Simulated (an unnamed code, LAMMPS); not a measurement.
## Which site? a vacancy of Ag in Ag44Pt56 (at. %) with crystalline order left by the classical run (419 atoms)

Aim: make a vacancy of Ag at several sites of Ag44Pt56 (at. %) with crystalline order left by the classical run (419 atoms), relax each, and compare their energies.

Calculated with the unnamed code; Kohn-Sham DFT, PBE, PAW (set soft_1), plane waves.

**1. The structure**

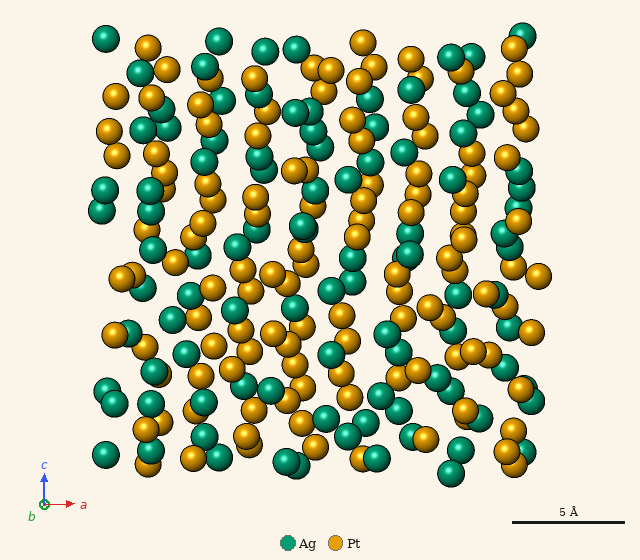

Start, viewed in part; silver teal, platinum orange. Drawn is a slice 9 Å thick, seen along the normal of the ac plane.

The cell holds 419 atoms: 184 Ag and 235 Pt. Cell: a = 18.798 Å, b = 18.798 Å, c = 18.798 Å, α = 90.0°, β = 90.0°, γ = 90.0°. It derives from Ag184Pt235. 419 atoms (184 Ag, 235 Pt) placed at random at 14.4 g/cm³, melted at 2200 K for 10 ps at fixed volume with the EAM universal-3 functions (Foiles, Baskes and Daw, Phys. Rev. B 33, 7983 (1986)). Quenched from 2000 K to 300 K at 20 K/ps and zero pressure, held 5 ps.

Limits known from the start: The quench rate of 20 K/ps is many orders above laboratory rates, so the cell is likely richer in defects and strain than a real sample. The starting topology of bonds comes from the classical model, and needn't be the one that DFT or experiment would give. Sampling is at Γ alone, for a cell whose shortest periodic width is 19 Å. Spin–orbit coupling is left out, which matters for the levels of the heavy elements.

**2. Single point at the start**

The forces at the start show how far the geometry lies from a minimum of this functional.

Contents of input.yaml:

```yaml
crystal:
  lattice:
    - [18.79821, 0.0, 0.0]
    - [0.0, 18.79821, 0.0]
    - [0.0, 0.0, 18.79821]
  atoms:
    - { symbol: Ag, position: [0.65349, 0.24412, 0.65517] }
    - { symbol: Ag, position: [0.62581, 0.58919, 0.70982] }
    - { symbol: Ag, position: [0.41383, 0.97435, 0.12286] }
    - { symbol: Ag, position: [0.4911, 0.55684, 0.6455] }
    - { symbol: Ag, position: [0.09046, 0.46664, 0.03074] }
    - { symbol: Ag, position: [0.20688, 0.31515, 0.15949] }
    - { symbol: Ag, position: [0.57178, 0.95366, 0.90163] }
    - { symbol: Ag, position: [0.77466, 0.41789, 0.20545] }
    - { symbol: Ag, position: [0.06172, 0.32046, 0.81389] }
    - { symbol: Ag, position: [0.42914, 0.19107, 0.46253] }
    - { symbol: Ag, position: [0.29076, 0.0572, 0.2986] }
    - { symbol: Ag, position: [0.62365, 0.57592, 0.86302] }
    - { symbol: Ag, position: [0.63684, 0.11767, 0.58896] }
    - { symbol: Ag, position: [0.05161, 0.11761, 0.40698] }
    - { symbol: Ag, position: [0.45836, 0.19503, 0.17204] }
    - { symbol: Ag, position: [0.50003, 0.08607, 0.54129] }
    - { symbol: Ag, position: [0.39579, 0.77292, 0.05016] }
    - { symbol: Ag, position: [0.3792, 0.13624, 0.77434] }
    - { symbol: Ag, position: [0.11251, 0.08854, 0.10855] }
    - { symbol: Ag, position: [0.48655, 0.55714, 0.78781] }
    - { symbol: Ag, position: [0.46841, 0.42158, 0.84757] }
    - { symbol: Ag, position: [0.00832, 0.19105, 0.98552] }
    - { symbol: Ag, position: [0.14343, 0.21789, 0.90691] }
    - { symbol: Ag, position: [0.82919, 0.00724, 0.71927] }
    - { symbol: Ag, position: [0.27976, 0.73549, 0.84709] }
    - { symbol: Ag, position: [0.99729, 0.86034, 0.36992] }
    - { symbol: Ag, position: [0.37481, 0.6523, 0.68796] }
    - { symbol: Ag, position: [0.13358, 0.89868, 0.28357] }
    - { symbol: Ag, position: [0.69733, 0.26008, 0.51696] }
    - { symbol: Ag, position: [0.96032, 0.5909, 0.50421] }
    - { symbol: Ag, position: [0.70758, 0.35446, 0.90416] }
    - { symbol: Ag, position: [0.73096, 0.63231, 0.04571] }
    [... 381 atom lines left out ...]
    - { symbol: Pt, position: [0.60533, 0.59872, 0.56893] }
    - { symbol: Pt, position: [0.71082, 0.99871, 0.8084] }
    - { symbol: Pt, position: [0.3012, 0.87653, 0.64964] }
    - { symbol: Pt, position: [0.70908, 0.64825, 0.329] }
    - { symbol: Pt, position: [0.85578, 0.01604, 0.85355] }
    - { symbol: Pt, position: [0.0117, 0.84658, 0.22599] }
kpoints:
  mp_grid: { grid: [1, 1, 1] }
hamiltonian:
  xc: pbe
  pseudopotentials: { kind: paw, paw: { folder: soft_1 } }
scf:
  occupations: { method: fermi_dirac, width: 0.1 }
output:
  forces: true
```

Command:

```console
> dft run input.yaml --threads 32 --pin off --max-ram 143360MiB --backend cuda --events-out ev --progress --plain --runs-dir out
```

Numbers of over 12 decimals in the logs are rounded to 6 here.

Output:

```text
Engine: dft, aarch64-unknown-linux-gnu
Pseudopotentials: kind: paw
Pseudopotential: Ag, paw, valence charge 19, recommended cutoff 420 eV (normal), soft_1/Ag.paw
Pseudopotential: Pt, paw, valence charge 18, recommended cutoff 420 eV (normal), soft_1/Pt.paw
[... 5 lines on functional and potentials left out ...]
device memory: the entry about to start is reckoned to put 51.2 GiB on a device that reports 182.5 GiB free
GPU FFT provider: cuFFT
GPU libraries: cuBLAS 13.8.1, cuFFT 12.4.0, cuSOLVER 12.3.2
GPU matrix products: emulated (plane waves: as basis.precision tells), large ones in fixed point in workspaces of 1.00 GiB
Crystal: 419 atoms, lattice volume = 6642.774 Å³
Basis set: ecut = 420 eV, 130003 PW (Γ), exchange–correlation on 256×256×256 points (8 copies of the dense FFT grid, shifted against one another)
Bands: 4286, of which v1, the nominal top of the filled ones, is band 3863 counted from 1 (3862 counted from 0)
Symmetry: 1 space group operations
Space group: P1 (ITA 1), of the structure as read, at distance tolerance 1.9e-4 Å
k-points: 1
[... 5 lines on functional and potentials left out ...]
Initial density: superposition of atomic densities (chi_scale 0.1, normalization cell, long waves 39 % of neutral atoms (reshape's long-wave potential 1.39 eV rms, cloud 2.81 Å wide))
Initial wavefunctions: pseudopotential atomic-orbital guess
GPU buffer pool allocated for 2097152 grid points (all kernels)
GPU transforms: local potential and band sums: pruned to the plane-wave sphere, on 125×125×125
Functional: x = pbe(κ = 0.804, μ = 0.219515), c = pbe(β = 0.066725)
SCF iter   1: F=—  HF=-4340375.084971 eV  |F-HF|=—  |Δ(HF+E_count)|=         —  Δρ=1.44e-1  dr2=1.12e4  ethr=3.10e-3  ⟨swp⟩=4.0  Hψ=12834  notcnv=0
preconditioner: auto → Kerker (q_TF=auto, 2.798 Å⁻¹)  [metal: Δε(μ)=0.001 eV  Ē_g=7.299 eV  σ=0.100 eV  W_gap=0.00  n_scr=2516 (ndim 8)  ℏωp=30.1 eV  f_vac=0.000  D(μ)=305.82/eV (n_scr^D=2720)]
SCF iter   2: F=—  HF=-4340055.226836 eV  |F-HF|=—  |Δ(HF+E_count)|=    3.20e2  Δρ=7.36e-2  dr2=4.28e3  ethr=3.10e-3  ⟨swp⟩=3.0  Hψ=7722  notcnv=0  defer=144
SCF iter   3: F=—  HF=-4339914.125134 eV  |F-HF|=—  |Δ(HF+E_count)|=    1.41e2  Δρ=1.79e-2  dr2=1.78e2  ethr=3.10e-3  ⟨swp⟩=2.0  Hψ=6363  notcnv=0  defer=179
SCF iter   4: F=—  HF=-4339901.897921 eV  |F-HF|=—  |Δ(HF+E_count)|=    1.22e1  Δρ=8.93e-3  dr2=8.17e1  ethr=2.31e-3  ⟨swp⟩=2.0  Hψ=7556  notcnv=0  defer=216
SCF iter   5: F=—  HF=-4339899.279917 eV  |F-HF|=—  |Δ(HF+E_count)|=    2.62e0  Δρ=3.10e-3  dr2=4.83e0  ethr=1.06e-3  ⟨swp⟩=2.0  Hψ=4101  notcnv=0  defer=216
SCF iter   6: F=—  HF=-4339899.092571 eV  |F-HF|=—  |Δ(HF+E_count)|=   1.87e-1  Δρ=1.32e-3  dr2=4.32e-1  ethr=6.25e-5  ⟨swp⟩=1.0  Hψ=4070  notcnv=0  defer=216
SCF iter   7: F=—  HF=-4339898.915059 eV  |F-HF|=—  |Δ(HF+E_count)|=   1.78e-1  Δρ=4.52e-4  dr2=8.45e-2  ethr=5.59e-6  ⟨swp⟩=2.0  Hψ=7687  notcnv=0  defer=216
SCF iter   8: F=—  HF=-4339898.989117 eV  |F-HF|=—  |Δ(HF+E_count)|=   7.41e-2  Δρ=1.84e-4  dr2=1.32e-2  ethr=1.09e-6  ⟨swp⟩=2.0  Hψ=7614  notcnv=0  defer=216
SCF iter   9: F=—  HF=-4339898.906869 eV  |F-HF|=—  |Δ(HF+E_count)|=   8.22e-2  Δρ=6.69e-5  dr2=2.34e-3  ethr=1.70e-7  ⟨swp⟩=3.0  Hψ=7851  notcnv=0  defer=216
SCF iter  10: F=—  HF=-4339898.906131 eV  |F-HF|=—  |Δ(HF+E_count)|=   7.38e-4  Δρ=1.97e-5  dr2=1.97e-4  ethr=3.03e-8  ⟨swp⟩=1.0  Hψ=4070  notcnv=0  defer=216
SCF iter  11: F=—  HF=-4339899.049636 eV  |F-HF|=—  |Δ(HF+E_count)|=   1.44e-1  Δρ=9.62e-6  dr2=3.63e-5  ethr=2.55e-9  ⟨swp⟩=1.0  Hψ=4286  notcnv=0  defer=216
SCF iter  12: F=—  HF=-4339899.049634 eV  |F-HF|=—  |Δ(HF+E_count)|=   1.82e-6  Δρ=4.63e-6  dr2=4.83e-6  ethr=4.70e-10  ⟨swp⟩=3.0  Hψ=8255  notcnv=0  defer=216
SCF iter  13: F=-4339899.049633 eV  HF=-4339899.049633 eV  |F-HF|=6.27e-7  |Δ(HF+E_count)|=   3.82e-7  Δρ=1.29e-6  dr2=6.93e-7  ethr=1.29e-11  ⟨swp⟩=3.0  Hψ=9807  notcnv=0
SCF 1 converged in 13 iterations: F = -4339899.049633 eV  dr2 = 6.93e-7
  greatest PAW one-centre occupation: 1.002 electrons in one spin orbital (limit 2), on the Ag atom at site 126 (counted from 0), in its partial waves of l = 0
SCF converged after 13 iterations
Free energy (F): -4339899.049633 eV
Harris-Foulkes:  -4339899.049633 eV  (|F-HF|=6.27e-7)
Internal energy: -4339888.431461 eV  (E = F + TS)
E sigma→0 (E₀):  -4339893.740547 eV
Entropy (-TS):   -10.618172 eV (-25.342 meV/atom)
Fermi energy:    20.274669 eV
--- Per-component energies (eV) ---
  E_band       = -73215.728676
  E_kinetic    = 226873.451449
  E_local      = -725617.532732  (includes V_loc(G=0)·N_el)
  E_nonlocal   = 53855.058788
  E_hartree    = 319670.015152
  E_xc         = -84025.694225
  E_vxc        = -101038.892122  (∫ρ·V_xc dr)
  E_paw        = -2956513.195849  (= ΣΔE_a)
  E_vpaw       = -166628.168774  (= ΣTr[D̂ρ^β])
  E_aug_tail   = 0.330346  (compensation charges beyond the density's cutoff)
  E_ewald      = -1174130.864390
  E_smearing   = -10.618172  (= −TS)
  E_closure    = 0.000000  (closes the sum)
  Σ components = -4339899.049633   (vs F -4339899.049633, Δ=0.00e0)
--- Forces (eV/Å), atoms counted from 1 ---
[... 419 lines of forces left out ...]
  max |Σ_I F_I| component: 2.03e-4 eV/Å
```

Elapsed: 11 s, on 1 × NVIDIA GB200 with 32 threads of Arm Neoverse V2, shared host; peak memory 2.1 GiB; 20 s of CPU time.

That memory is the host's; the program planned 51.2 GiB on the GPU.

The r.m.s. force at the start is 0.66 eV/Å.

**3. Relaxation**

The atoms are relaxed in the fixed cell, aiming at the force tolerance of the input.

Contents of input.yaml:

```yaml
crystal:
  lattice:
    - [18.79821, 0.0, 0.0]
    - [0.0, 18.79821, 0.0]
    - [0.0, 0.0, 18.79821]
  atoms:
    [... the 419 atom lines of step 2 ...]
kpoints:
  mp_grid: { grid: [1, 1, 1] }
hamiltonian:
  xc: pbe
  pseudopotentials: { kind: paw, paw: { folder: soft_1 } }
scf:
  occupations: { method: fermi_dirac, width: 0.1 }
output:
  forces: true
relax:
  f_tol: 0.05
  max_steps: 120
```

Output:

```text
[...]
Crystal: 419 atoms, lattice volume = 6642.774 Å³
Basis set: ecut = 420 eV, 130003 PW (Γ), exchange–correlation on 256×256×256 points (8 copies of the dense FFT grid, shifted against one another)
Bands: 4636, of which v1, the nominal top of the filled ones, is band 3863 counted from 1 (3862 counted from 0)
Symmetry: 1 space group operations
[...]
k-points: 1
[...]
SCF iter   1: F=—  HF=-4340375.082132 eV  |F-HF|=—  |Δ(HF+E_count)|=         —  Δρ=1.44e-1  dr2=1.12e4  ethr=3.10e-3  ⟨swp⟩=4.0  Hψ=13656  notcnv=0  defer=244
[...]
SCF iter   2: F=—  HF=-4340066.607124 eV  |F-HF|=—  |Δ(HF+E_count)|=    3.08e2  Δρ=7.68e-2  dr2=4.50e3  ethr=3.10e-3  ⟨swp⟩=2.0  Hψ=7866  notcnv=0  defer=494
[...]
SCF iter  11: F=-4339899.049601 eV  HF=-4339899.049636 eV  |F-HF|=3.43e-5  |Δ(HF+E_count)|=   1.04e-5  Δρ=8.74e-6  dr2=3.61e-5  ethr=8.09e-10  ⟨swp⟩=2.0  Hψ=10483  notcnv=0
SCF 1 converged in 11 iterations: F = -4339899.049601 eV  dr2 = 3.61e-5
[...]
relax step   1: F+E_penalty+E_count = -4339899.04960137 eV  Δ(F+E_penalty+E_count) = +0.000e0 eV  max|allowed force component| = 2.376e0 eV/Å  Δτ_max = 0.0000 Å  (11 SCF iters, dr2 threshold 6.25e-5 eV, accepted)
[... from here on, the SCF cycles and remarks between the steps are left out ...]
relax step   2: F+E_penalty+E_count = -4339919.77056258 eV  Δ(F+E_penalty+E_count) = -2.072e1 eV  max|allowed force component| = 7.177e-1 eV/Å  Δτ_max = 0.1908 Å  (8 SCF iters, dr2 threshold 1.00e-4 eV, accepted)
relax step   3: F+E_penalty+E_count = -4339925.45962835 eV  Δ(F+E_penalty+E_count) = -5.689e0 eV  max|allowed force component| = 3.384e-1 eV/Å  Δτ_max = 0.1927 Å  (8 SCF iters, dr2 threshold 3.22e-5 eV, accepted)
relax step   9: F+E_penalty+E_count = -4339930.35528283 eV  Δ(F+E_penalty+E_count) = -2.770e-1 eV  max|allowed force component| = 1.527e-1 eV/Å  Δτ_max = 0.1948 Å  (9 SCF iters, dr2 threshold 1.53e-5 eV, accepted)
relax step  15: F+E_penalty+E_count = -4339931.01592628 eV  Δ(F+E_penalty+E_count) = -7.414e-2 eV  max|allowed force component| = 1.308e-1 eV/Å  Δτ_max = 0.1467 Å  (9 SCF iters, dr2 threshold 5.89e-6 eV, accepted)
relax step  21: F+E_penalty+E_count = -4339931.71124794 eV  Δ(F+E_penalty+E_count) = -1.824e-1 eV  max|allowed force component| = 9.592e-2 eV/Å  Δτ_max = 0.2000 Å  (11 SCF iters, accepted)
relax step  27: F+E_penalty+E_count = -4339932.38293608 eV  Δ(F+E_penalty+E_count) = -1.439e-1 eV  max|allowed force component| = 1.570e-1 eV/Å  Δτ_max = 0.1949 Å  (7 SCF iters, dr2 threshold 2.12e-5 eV, accepted)
relax step  33: F+E_penalty+E_count = -4339933.72557534 eV  Δ(F+E_penalty+E_count) = -3.074e-1 eV  max|allowed force component| = 2.078e-1 eV/Å  Δτ_max = 0.1901 Å  (7 SCF iters, dr2 threshold 4.89e-5 eV, accepted)
relax step  39: F+E_penalty+E_count = -4339934.79576494 eV  Δ(F+E_penalty+E_count) = -4.650e-2 eV  max|allowed force component| = 8.215e-2 eV/Å  Δτ_max = 0.0856 Å  (10 SCF iters, accepted)
relax step  45: F+E_penalty+E_count = -4339935.52100843 eV  Δ(F+E_penalty+E_count) = -1.068e-1 eV  max|allowed force component| = 2.120e-1 eV/Å  Δτ_max = 0.1666 Å  (8 SCF iters, dr2 threshold 5.04e-5 eV, accepted)
relax step  46: F+E_penalty+E_count = -4339935.75450360 eV  Δ(F+E_penalty+E_count) = -2.335e-1 eV  max|allowed force component| = 9.369e-2 eV/Å  Δτ_max = 0.2000 Å  (8 SCF iters, dr2 threshold 4.01e-5 eV, accepted)
relax step  47: F+E_penalty+E_count = -4339935.83831675 eV  Δ(F+E_penalty+E_count) = -8.381e-2 eV  max|allowed force component| = 2.299e-1 eV/Å  Δτ_max = 0.1983 Å  (11 SCF iters, accepted)
relax step  48: F+E_penalty+E_count = -4339935.91127096 eV  Δ(F+E_penalty+E_count) = -7.295e-2 eV  max|allowed force component| = 1.243e-1 eV/Å  Δτ_max = 0.2000 Å  (8 SCF iters, dr2 threshold 1.03e-5 eV, accepted)
relax step  49: F+E_penalty+E_count = -4339935.97091653 eV  Δ(F+E_penalty+E_count) = -5.965e-2 eV  max|allowed force component| = 6.758e-2 eV/Å  Δτ_max = 0.2000 Å  (9 SCF iters, dr2 threshold 4.52e-6 eV, accepted)
relax step  50: F+E_penalty+E_count = -4339936.01228781 eV  Δ(F+E_penalty+E_count) = -4.137e-2 eV  max|allowed force component| = 1.432e-1 eV/Å  Δτ_max = 0.1974 Å  (10 SCF iters, accepted)
relax step  51: F+E_penalty+E_count = -4339936.04349675 eV  Δ(F+E_penalty+E_count) = -3.121e-2 eV  max|allowed force component| = 1.458e-1 eV/Å  Δτ_max = 0.1920 Å  (8 SCF iters, dr2 threshold 6.06e-6 eV, accepted)
relax step  52: F+E_penalty+E_count = -4339936.11054757 eV  Δ(F+E_penalty+E_count) = -6.705e-2 eV  max|allowed force component| = 9.864e-2 eV/Å  Δτ_max = 0.2000 Å  (8 SCF iters, dr2 threshold 2.13e-5 eV, accepted)
relax step  53: F+E_penalty+E_count = -4339936.13653833 eV  Δ(F+E_penalty+E_count) = -2.599e-2 eV  max|allowed force component| = 2.068e-1 eV/Å  Δτ_max = 0.1951 Å  (8 SCF iters, dr2 threshold 4.45e-6 eV, accepted)
relax step  54: F+E_penalty+E_count = -4339936.17351707 eV  Δ(F+E_penalty+E_count) = -3.698e-2 eV  max|allowed force component| = 7.382e-2 eV/Å  Δτ_max = 0.0783 Å  (7 SCF iters, dr2 threshold 1.96e-5 eV, accepted)
relax step  55: F+E_penalty+E_count = -4339936.21451412 eV  Δ(F+E_penalty+E_count) = -4.100e-2 eV  max|allowed force component| = 7.731e-2 eV/Å  Δτ_max = 0.1947 Å  (11 SCF iters, accepted)
relax step  56: F+E_penalty+E_count = -4339936.23473059 eV  Δ(F+E_penalty+E_count) = -2.022e-2 eV  max|allowed force component| = 8.450e-2 eV/Å  Δτ_max = 0.1949 Å  (10 SCF iters, accepted)
relax step  57: F+E_penalty+E_count = -4339936.24690849 eV  Δ(F+E_penalty+E_count) = -1.218e-2 eV  max|allowed force component| = 1.943e-1 eV/Å  Δτ_max = 0.2000 Å  (8 SCF iters, dr2 threshold 7.14e-6 eV, accepted)
relax step  58: F+E_penalty+E_count = -4339936.27694570 eV  Δ(F+E_penalty+E_count) = -3.004e-2 eV  max|allowed force component| = 4.673e-2 eV/Å  Δτ_max = 0.0425 Å  (6 SCF iters, dr2 threshold 3.77e-5 eV, accepted)
relax step  59: F+E_penalty+E_count = -4339936.27695401 eV  Δ(F+E_penalty+E_count) = -8.315e-6 eV  max|allowed force component| = 4.650e-2 eV/Å  Δτ_max = 0.0000 Å  (6 SCF iters, accepted)
SCF converged after 6 iterations
Free energy (F): -4339936.276954 eV
[...]
Internal energy: -4339925.715284 eV  (E = F + TS)
E sigma→0 (E₀):  -4339930.996119 eV
Entropy (-TS):   -10.561670 eV (-25.207 meV/atom)
Fermi energy:    20.305671 eV
[...]
--- Forces (eV/Å), atoms counted from 1 ---
[... 419 lines of forces left out ...]
  max |Σ_I F_I| component: 2.13e-5 eV/Å
--- Relaxed structure (59 steps of the walk, 59 accepted, 0 SCFs on fresh bases) ---
  F+E_penalty+E_count = -4339936.27695401 eV   max|allowed force component| = 4.650e-2 eV/Å
  atoms:
[... 419 atom lines left out ...]
```

Wall time 7.1 min (1 × NVIDIA GB200 with 32 threads); peak memory 2.5 GiB.

The relaxation converged after 59 steps, 37.2 eV below its start, with a largest force component of 0.046 eV/Å.

(Continued in part 2 of 3.)

[Logs are printed without paths, hosts, clocks, repeated set-up lines and the standing remarks that a program may print on its own settings, such as how far it seeks lower states.]

[Hosts, paths, dates, database ids (printed as entryN), source tags and the programs' standing remarks are cut or masked in the printed files.]
